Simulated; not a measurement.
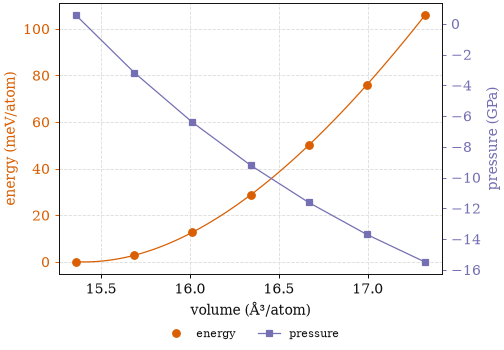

Caption: Energy and pressure against volume for NiAu₃, space group Pm-3m (No. 221).

A third-order Birch–Murnaghan fit gives V0 = 15.40 Å³/atom, B0 = 185 GPa and B′ = 5.7. The energy rises from 0 meV/atom at volume 15.36 Å³/atom to 106 meV/atom at 17.32 Å³/atom. The pressure falls from 0.54 GPa at volume 15.36 Å³/atom to −15.49 GPa at 17.32 Å³/atom, and changes sign near 15.41 Å³/atom.

How it was computed, with an electronic-structure code: all-electron LAPW DFT, collinear spins; energies at scaled volumes of the given cell, shape and fractions fixed, counted from the fit's minimum, third-order Birch-Murnaghan fit. Level: PBEsol, collinear spin, no spin-orbit coupling.

```csv
setting,value
k mesh,7×7×7
occupations,Fermi–Dirac
smearing width,0.05 eV
potentials,"all electron LAPW, scalar relativistic"
program settings,basis error eV/atom 0.001
```

Cell as given: a = 4.028 Å, b = 4.028 Å, c = 4.028 Å, α = 90.00°, β = 90.00°, γ = 90.00°; 4 atoms.

Limits of the calculation: the fit and the printed pressures don't fully agree, or the minimum lies near the end of the range; spin-orbit coupling left out, heavy elements; the program warns: seeded moment not kept.

The PBEsol equation of state behind this (4 atoms in its input) took 3.2 min of wall time on 4 threads of Arm Neoverse V2. The host was shared with other jobs. The program was a development build.
